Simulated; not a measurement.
# How the valence spectrum of Li₂O changes with photon energy

Li₂O in the cubic space group Fm3̄m; a = 4.610 Å. A PBEsol calculation by the program (a plane-wave cutoff of 420 eV and 10 × 10 × 10 k-points); the density of states was taken on 18 × 18 × 18 k-points. Each shell's density of states is weighted with its atomic cross section and its angular factor (linearly polarised light, analyser at 30°) and broadened (Gaussian of 0.6 eV, Lorentzian of 0.2 eV growing by 0.05 eV per eV of depth).

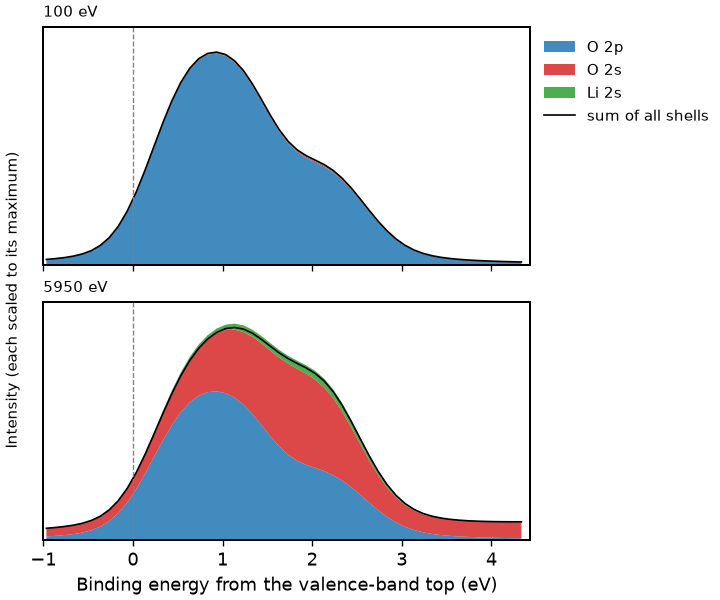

At 100 eV the plotted intensity is O 2p alone. At 5950 eV the plotted intensity is a mix of O 2p (56 %) and O 2s (40 %). The share of O 2s grows the most on going to the higher photon energy. Between 100 and 5950 eV the cross section per electron falls by a factor of 910000 for O 2p and of 14000 for O 2s. Another strong line lies outside the plot: O 2s at 15.1 eV (with 5950 eV photons). With the lifetime broadening chosen here, its tail reaches into the plot and counts in the shares.

The levels are Kohn–Sham ones, so measured peaks can lie elsewhere, and satellites and background are missing.

Measured cost: 2.1 s on 2 threads of Intel Xeon 6975P-C (Granite Rapids), shared host (SCF, bands and DOS, PBEsol, Li2O, 3 atoms, k-mesh 10×10×10, cutoff 420 eV, dense mesh 18×18×18).
